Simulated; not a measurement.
# Bilayer H-MoWS4: surface electronic structure, part 4 of 4

Wanted: the bands by layer, the work function or ionisation potential, and valence spectra of bilayer H-MoWS4. Spin–orbit coupling is left out of the bands unless a step names it.

DFT, PBEsol, plane-wave PAW, default files, scalar-relativistic.

So far, gap on the k-mesh (eV): step 3 (relaxation) 1.08.

## 5. A slab without images along the normal

Cutting the Coulomb interaction along the normal removes the images by another route.

input.yaml

```yaml
crystal:
  lattice:
    - [3.1159313288, 3.0e-10, 0.0]
    - [-1.5579656647, 2.6984756871, 0.0]
    - [0.0, 0.0, 24.6307773745]
  atoms:
    - { symbol: S, position: [0.3333333333, 0.6666666667, 0.6828535959] }
    - { symbol: Mo, position: [0.6666666667, 0.3333333333, 0.6194463207] }
    - { symbol: S, position: [0.3333333333, 0.6666666667, 0.556064295] }
    - { symbol: S, position: [0.6666666667, 0.3333333333, 0.4446783409] }
    - { symbol: W, position: [0.3333333333, 0.6666666667, 0.3808305893] }
    - { symbol: S, position: [0.6666666667, 0.3333333333, 0.3169629023] }
  periodic: [true, true, false]
kpoints:
  mp_grid: { grid: [12, 12, 1] }
scf:
  occupations: { method: fermi_dirac, width: 0.02 }
  n_extra_bands: 8
hamiltonian:
  xc: pbesol
  pseudopotentials: { kind: paw }
output:
  forces: true
  write_potential: true
  volumetric_format: []
  dos:
    projected: true
    de: 0.05
    e_range: [-30, 12]
    method: { smearing: { sigma: 0.12, scheme: gaussian } }
```

Started as:

```sh
dft run input.yaml --threads 2 --pin off --max-ram 4096MiB --backend cpu --events-out ev --progress --plain --runs-dir out
```

Numbers of over 12 decimals in the logs are rounded to 6 here.

What it wrote:

```text
Warning: crystal.periodic: the lattice vector that does not repeat stood 0.000° off the slab's normal, 24.631 Å along it as the deck builds it. The run solves the slab on a vector along the normal, 41.824 Å long, with every atom where it was (on the deck's vector they left 15.62 Å outside them, and the widest stretch free of ions among them is 2.74 Å). A fractional position that the run reports is one of the run's ce [...]
crystal.periodic: the lattice vector that does not repeat stood 0.000° off the slab's normal, 24.631 Å along it as the deck builds it. The run solves the slab on a vector along the normal, 41.824 Å long, with every atom where it was (on the deck's vector they left 15.62 Å outside them, and the widest stretch free of ions among them is 2.74 Å). A fractional position that the run reports is one of the run's cell, which [...]
[...]
Crystal: 6 atoms, lattice volume = 351.670 Å³
Basis set: ecut = 420 eV, 6811 PW (Γ), exchange–correlation on 48×48×576 points (8 copies of the dense FFT grid, shifted against one another)
Bands: 34, of which v1, the nominal top of the filled ones, is band 26 counted from 1 (25 counted from 0)
Symmetry: 6 space group operations
[...]
k-points: 19 of 144 (time reversal used)
[...]
SCF iter   1: F=—  HF=-18699.177077 eV  |F-HF|=—  |Δ(HF+E_count)|=         —  Δρ=4.44e-3  dr2=1.40e-1  ethr=1.77e-3  ⟨swp⟩=17.2  Hψ=5402  notcnv=0  defer=1
[...]
SCF iter  11: F=-18699.171753 eV  HF=-18699.171753 eV  |F-HF|=3.63e-9  |Δ(HF+E_count)|=   8.98e-8  Δρ=1.08e-6  dr2=6.67e-9  ethr=1.92e-10  ⟨swp⟩=26.2  Hψ=7529  notcnv=0
SCF 1 converged in 11 iterations: F = -18699.171753 eV  dr2 = 6.67e-9
[...]
WARN: The output density's exchange-correlation potential varies sharply where the density is thin. Do not read a vacuum level from v_tot or v_xc, or from such a field of the output density. On a cell that repeats whose density bears no net charge and no dipole along the vacuum's axis use v_es (v_loc + v_h of the components); under efield.dipole_correction with no amplitude use v_es + v_field, which holds any externa [...]
SCF converged after 11 iterations
Free energy (F): -18699.171753 eV
[...]
Internal energy: -18699.171753 eV  (E = F + TS)
E sigma→0 (E₀):  -18699.171753 eV
Fermi energy:    -4.715088 eV
[...]
--- Forces (eV/Å), atoms counted from 1 ---
  atom   1  S      0.00000000    -0.00000000     0.10115608
  atom   2  Mo     0.00000000    -0.00000000     0.09832448
  atom   3  S      0.00000000    -0.00000000     0.01507465
  atom   4  S     -0.00000000     0.00000000    -0.01605889
  atom   5  W     -0.00000000     0.00000000    -0.10015552
  atom   6  S     -0.00000000     0.00000000    -0.09834406
  max |Σ_I F_I| component: 3.26e-6 eV/Å
--- Band table (eV; the first three rows and the last of 19) ---
  k-point 0: bands = [... 22 lower, -7.2494, -7.2494, -6.2343, -5.2353, -2.9894, -2.9894, -2.7666, -2.7666, ... 4 higher]
  k-point 1: bands = [... 22 lower, -7.2177, -6.8605, -6.2390, -5.4306, -3.1163, -2.9893, -2.9079, -2.8140, ... 4 higher]
  k-point 2: bands = [... 22 lower, -7.2843, -6.8240, -6.3630, -6.0254, -3.5436, -3.2653, -3.1875, -3.0458, ... 4 higher]
  k-point 18: bands = [... 22 lower, -8.0943, -8.0908, -5.9704, -5.7279, -4.0252, -3.6707, -3.2094, -2.2852, ... 4 higher]
```

It took 1.9 min on 2 threads of Arm Neoverse N1, shared host; peak memory 0.62 GiB; 66 s of CPU time.

This step gave:

```yaml
fermi_energy: -4.715 eV
```

The DOS has structure finer than the step of the table below, so its rows give means over 2 eV, whole bins alone (the curve runs from -17.4 to 2.35 eV). Peaks (eV: height): total -13.0: 8.34, -3.9: 7.79, -2.7: 7.69, 2.2: 8.46; S 3p -6.0: 3.46, -4.6: 3.75, -3.9: 4.78, -2.6: 4.97; Mo 4d -3.9: 1.56, -2.7: 1.16, -1.5: 1.85, 2.1: 2.84; W 5d -6.5: 1.04, -3.9: 1.09, -2.7: 1.18, -1.4: 1.62; S 3s -13.0: 6.58.

* holds the states left over by the projection beside any projected weight of its own, shared among the starred shells. The DOS by E, zero at the valence-band maximum; means over each step; 7 of 9 lines; values in states/eV/cell:

| E (eV) | total | S 3p | Mo 4d | W 5d | S 3s | Mo 5p* | W 6p* |
| --- | --- | --- | --- | --- | --- | --- | --- |
| -16 | 0.137 | 0.00447 | 1.6e-4 | 7.0e-4 | 0.0783 | 5.1e-5 | 4.0e-4 |
| -14 | 2.58 | 0.105 | 0.0842 | 0.145 | 1.96 | 0.0133 | 0.0146 |
| -12 | 1.28 | 0.0258 | 0.137 | 0.0826 | 1.02 | 0.00681 | 0.00264 |
| -10 | 0 | 0 | 0 | 0 | 0 | 0 | 0 |
| -8 | 0.208 | 0.130 | 0.00591 | 0.0397 | 0.0115 | 0.00134 | 0.00185 |
| -6 | 3.63 | 2.25 | 0.519 | 0.539 | 0.135 | 0.0306 | 0.0318 |
| -4 | 4.63 | 2.76 | 0.813 | 0.707 | 0.183 | 0.0489 | 0.0463 |
| -2 | 5.10 | 3.06 | 0.932 | 0.835 | 0.117 | 0.0628 | 0.0608 |
| 0 | 0.444 | 0.142 | 0.126 | 0.153 | 0.00953 | 0.00495 | 0.00494 |

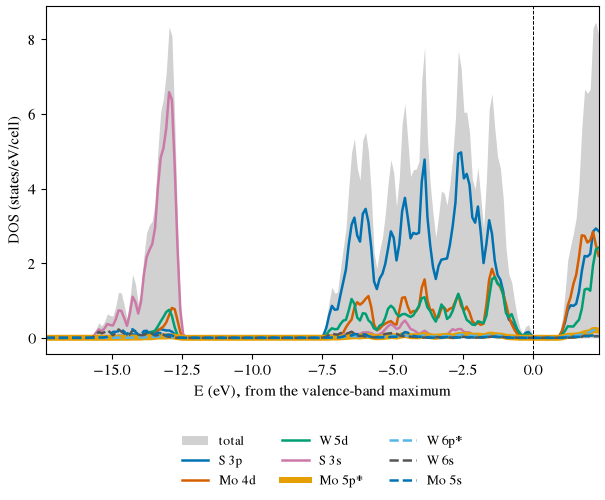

DOS against E.

The planar mean, electrostatic potential oscillates, so the rows of the table below give means over windows of 1.96 Å about each position, cut where the curve ends. Its maxima inside the range that stand out by 2 % of the span (Å: eV): 8.4: -7.42, 10.3: -7.40, 12.3: 3.91, 14.4: -7.17, 16.1: -7.18. Its minima: 8.0: -9.03, 9.4: -18.7, 10.7: -9.04, 13.8: -8.99, 15.2: -19.9, 16.7: -8.98.

From the valence-band maximum. Table of planar mean, electrostatic potential by z; means over each step:

| z (Å) | planar mean, electrostatic potential (eV) |
| --- | --- |
| 0.98 | 5.21 |
| 2.94 | 5.21 |
| 4.90 | 5.19 |
| 6.86 | 0.0210 |
| 8.82 | -12.6 |
| 10.78 | -7.59 |
| 12.74 | -0.556 |
| 14.70 | -12.8 |
| 16.66 | -7.35 |
| 18.62 | 4.59 |
| 20.58 | 5.26 |
| 22.54 | 5.26 |
| 24.50 | 5.26 |
| 26.46 | 5.26 |
| 28.42 | 5.26 |
| 30.38 | 5.26 |
| 32.34 | 5.26 |
| 34.30 | 5.21 |
| 36.26 | 5.21 |
| 38.22 | 5.21 |
| 40.18 | 5.21 |

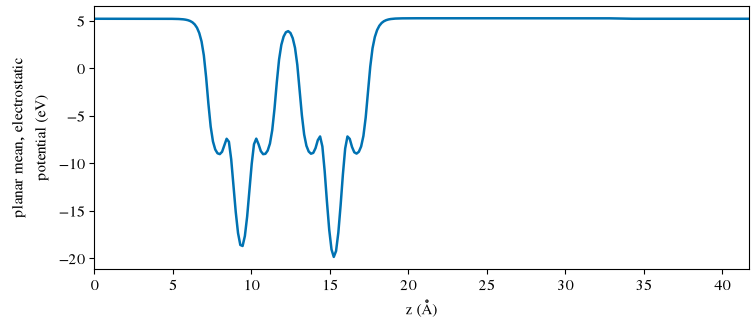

Planar mean, electrostatic potential, plotted against z.

The two runs compared:

| quantity | this run | base run | difference |
| --- | --- | --- | --- |
| ionisation potential, upper face (eV) | 5.2614 | 5.261 | 4.0e-4 |
| upper vacuum level less the lowest empty level (Kohn–Sham affinity) (eV) | 4.1851 | 4.1846 | 5.0e-4 |
| gap on the k-mesh (eV) | 1.0764 | 1.0764 | 8.7e-6 |

The ionisation potential, upper vacuum level less the lowest empty level (Kohn–Sham affinity) and gap on the k-mesh move by 0.00 eV at most against the base run, and the converged energy is the same to the last digits.

## 6. Maps in the surface zone

Analysers record intensity over the zone at fixed energy, so the same weights are taken on a square grid of wave vectors.

input.yaml, as its differences from that of step 5:

```diff
@@ -12,3 +12,2 @@
     - { symbol: S, position: [0.6666666667, 0.3333333333, 0.3169629023] }
-  periodic: [true, true, false]
 kpoints:
@@ -25,6 +24,21 @@
   volumetric_format: []
-  dos:
-    projected: true
-    de: 0.05
-    e_range: [-30, 12]
-    method: { smearing: { sigma: 0.12, scheme: gaussian } }
+  eigenstates:
+    kpoints:
+      - [0.2992709, -0.2564847, 0.0]
+      - [0.3693438, -0.2915211, 0.0]
+      - [0.4394167, -0.3265576, 0.0]
+      - [-0.4905104, -0.361594, 0.0]
+      - [-0.4204375, -0.3966305, 0.0]
+      - [-0.3503646, -0.4316669, 0.0]
+      # [... 114 more points ...]
+      - [-0.0700729, 0.0350365, 0.0]
+      - [0.0, 0.0, 0.0]
+    e_range: [-3.0, 1.5]
+    unfold:
+      supercell_matrix: [[1, 0, 0], [0, 1, 0], [0, 0, 1]]
+      layers:
+        axis: 3
+        edges: [0.142099, 0.39902, 0.452738, 0.547262, 0.60098, 0.857901]
+efield:
+  axis: 3
+  dipole_correction: true
```

What it wrote:

```text
[...]
Crystal: 6 atoms, lattice volume = 207.102 Å³
Basis set: ecut = 420 eV, 4031 PW (Γ), exchange–correlation on 48×48×360 points (8 copies of the dense FFT grid, shifted against one another)
Bands: 34, of which v1, the nominal top of the filled ones, is band 26 counted from 1 (25 counted from 0)
Symmetry: 6 space group operations
[...]
k-points: 19 of 144 (time reversal used)
[...]
SCF iter   1: F=—  HF=-18699.181028 eV  |F-HF|=—  |Δ(HF+E_count)|=         —  Δρ=5.77e-3  dr2=1.40e-1  ethr=1.77e-3  p=-0.006 e·Å  D=-5.38e-3 V/Å  ΔV_dip=0.13 eV  dr2_dipole=2.10e-4  V_vac-E_F(+/−)=4.88/4.75 eV  ⟨swp⟩=11.5  Hψ=3924  notcnv=0
[...]
SCF iter  11: F=-18699.171757 eV  HF=-18699.171757 eV  |F-HF|=2.68e-9  |Δ(HF+E_count)|=   1.03e-7  Δρ=4.56e-6  dr2=3.70e-8  ethr=1.92e-10  p=-0.002 e·Å  D=-2.12e-3 V/Å  ΔV_dip=0.05 eV  dr2_dipole=1.20e-9  V_vac-E_F(+/−)=4.74/4.69 eV  ⟨swp⟩=18.5  Hψ=5802  notcnv=0
SCF 1 converged in 11 iterations: F = -18699.171757 eV  dr2 = 3.70e-8
[...]
SCF converged after 11 iterations
Free energy (F): -18699.171757 eV
[...]
Internal energy: -18699.171757 eV  (E = F + TS)
E sigma→0 (E₀):  -18699.171757 eV
Fermi energy:    3.729801 eV
Dipole field:    D = -0.002162 V/Å  (p = -0.002474 e·Å, saw-weighted, corrected)
Work function:   Φ+ = 4.7414 eV   Φ− = 4.6882 eV
[...]
--- Forces (eV/Å), atoms counted from 1 ---
  atom   1  S     -0.00000000     0.00000000     0.10115213
  atom   2  Mo    -0.00000000     0.00000000     0.09835336
  atom   3  S     -0.00000000     0.00000000     0.01504046
  atom   4  S      0.00000000    -0.00000000    -0.01608387
  atom   5  W     -0.00000000     0.00000000    -0.10017839
  atom   6  S      0.00000000    -0.00000000    -0.09830280
  max |Σ_I F_I| component: 1.91e-5 eV/Å
--- Band table (eV; the first three rows and the last of 19) ---
  k-point 0: bands = [... 22 lower, 1.1956, 1.1956, 2.2106, 3.2095, 5.4555, 5.4555, 5.6783, 5.6783, ... 4 higher]
  k-point 1: bands = [... 22 lower, 1.2272, 1.5843, 2.2058, 3.0143, 5.3286, 5.4555, 5.5370, 5.6309, ... 4 higher]
  k-point 2: bands = [... 22 lower, 1.1606, 1.6209, 2.0819, 2.4195, 4.9013, 5.1795, 5.2573, 5.3991, ... 4 higher]
  k-point 18: bands = [... 22 lower, 0.3506, 0.3541, 2.4745, 2.7170, 4.4196, 4.7742, 5.2355, 6.1597, ... 4 higher]
```

The job ended after 5.5 min (2 threads; peak memory 0.71 GiB).

This step gave:

- Fermi energy: 3.730 eV

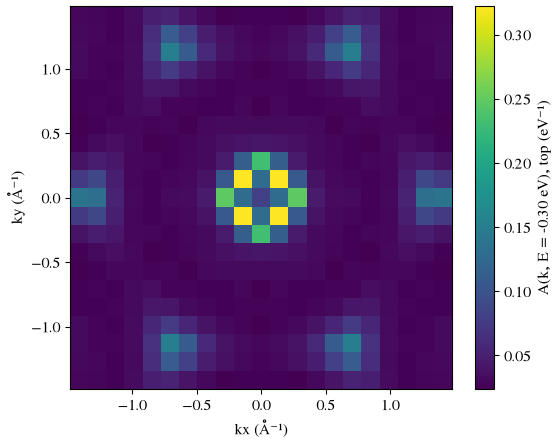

A(k, E = -0.30 eV), top over kx and ky. Zero: valence-band maximum; centre [0, 0, 0]; axes [1, 0, 0], [0, 1, 0].

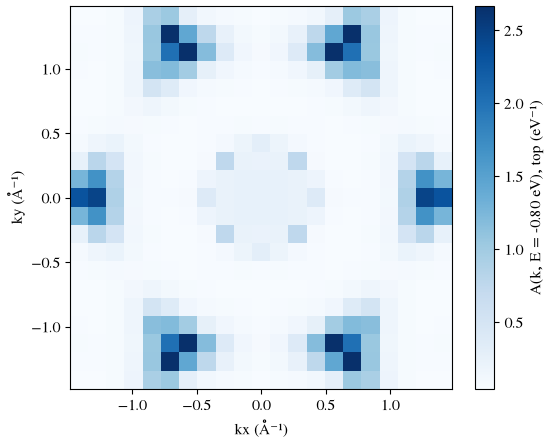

A(k, E = -0.80 eV), top over kx and ky. Zero: valence-band maximum; centre [0, 0, 0]; axes [1, 0, 0], [0, 1, 0].

Levels are drawn here with a half width of 0.08 eV, so heights of A(k,E) don't compare between steps with other widths.

In the map at -0.30 eV the intensity peaks 0.20 Å⁻¹ from the map's centre (the map runs past the first zone), and 8 % of the points pass 30 % of that peak; the grid step of 0.14 Å⁻¹ is coarse against sharp contours.

## 7. Results

```json
{
 "ionisation potential": "5.26 eV (upper face; lower face 5.21 eV)",
 "electron affinity (Kohn–Sham)": "4.18 eV (slab's lowest empty level against the upper vacuum)"
}
```

**Reading.** The valence top of bilayer H-MoWS4 lies 5.26 eV (upper face; lower face 5.21 eV) below the vacuum and the lowest empty level 4.18 eV below the vacuum of the upper face. The gap on the path is indirect, from Γ to a point between K and Γ. At 21.2 eV the valence spectrum has its highest listed peaks within 10.8 eV at 1.4 eV (Mo 4d), 2.6 eV (mixed, Mo 4d leading), 3.9 eV (mixed, Mo 4d leading) and 6.1 eV (mixed, Mo 4d leading). At 1486.7 eV the valence spectrum has its highest listed peaks within 13 eV at 1.4 eV (mixed, W 5d leading), 2.6 eV (mixed, W 5d leading), 3.9 eV (mixed, W 5d leading) and 6.1 eV (mixed, Mo 4d leading), and the deeper S 3s line at 13.0 eV is higher still. The shell named is the one with most of the intensity, cross sections included, not always the one with most states there. In the main run, from 1486.7 eV towards hard X-rays the S 3s share grows by 15 points, as its cross section falls more slowly with photon energy than those of the shells it gains on. With Coulomb interaction cut along the normal, the ionisation potential stays within 0.02 eV. The structure comes from a computed Materials Project entry, not from a measurement. Spin–orbit coupling is left out, which matters for the heavy atoms here. The affinity uses the Kohn–Sham gap, which is too small, so the true affinity is lower and the true ionisation potential usually higher.

[Logs are printed without paths, hosts, clocks, repeated set-up lines and the standing remarks that a program may print on its own settings, such as how far it seeks lower states.]

[Hosts, paths, dates, database ids (printed as entryN), source tags and the programs' standing remarks are cut or masked in the printed files.]

[Maps of the electrostatic potential energy from the program leave out the sawtooth potential of an applied field or a dipole correction, so their vacuum need not be flat; work functions include it.]
